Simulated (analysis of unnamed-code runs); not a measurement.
# V_Cl in Li₂ZnCl₄: formation energy and charge states

A Cl vacancy (V_Cl) in Li₂ZnCl₄ (Fd3̄m), in a supercell of 56 atoms, by PBEsol in Quantum ESPRESSO. Formation energies are given with chemical potentials of the pure elements. For Cl this is the Cl-rich limit, where the defect costs the most; other conditions shift all charge states alike. Each straight piece belongs to one charge state, whose charge is the slope; dots mark the transition levels.

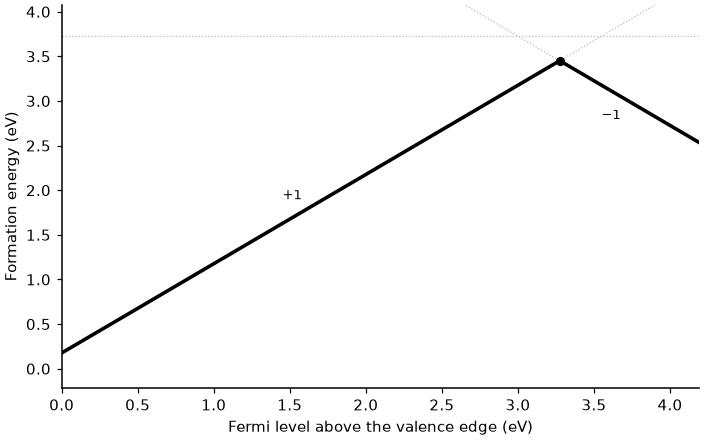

**Which charge state is the lowest with the Fermi level 0.8 eV above the valence edge, and what does the defect cost there?** +1, at 0.98 eV.

**Where is the level ε(+1/−1)?** 3.28 eV above the valence edge, which is 0.92 eV below the conduction edge.

**Does it act as a donor or an acceptor when the Fermi level is in the middle of the gap?** As a donor: it is positively charged.

Charge states from +1 to −1 were run. The corrections for finite cell size reach 0.38 eV. The gap of 4.19 eV is that of PBEsol, which is as a rule too small; with a hybrid functional levels can move by an eV or more too. The host's structure is taken as given; whether Li₂ZnCl₄ has it at room conditions isn't tested.

Unless a measurement is named, the values are calculated.

Wall times in the study that this comes from, which may hold more runs than are used here (Li16Zn8Cl31, 55 atoms), on shared hosts:

| program | run | level | charge | k-mesh | cutoff | hardware | wall time |
| --- | --- | --- | --- | --- | --- | --- | --- |
| unnamed code | relaxation of atoms | PBEsol | -1 | 1×1×1 | 420 eV | 2 threads of Arm Neoverse V1 | 3.4 min |
| unnamed code | relaxation of atoms | PBEsol, spin-polarised | 0 | 1×1×1 | 420 eV | 2 threads of Arm Neoverse V1 | 4 min |
| unnamed code | relaxation of atoms | PBEsol | +1 | 1×1×1 | 420 eV | 2 threads of Arm Neoverse V1 | 2.8 min |
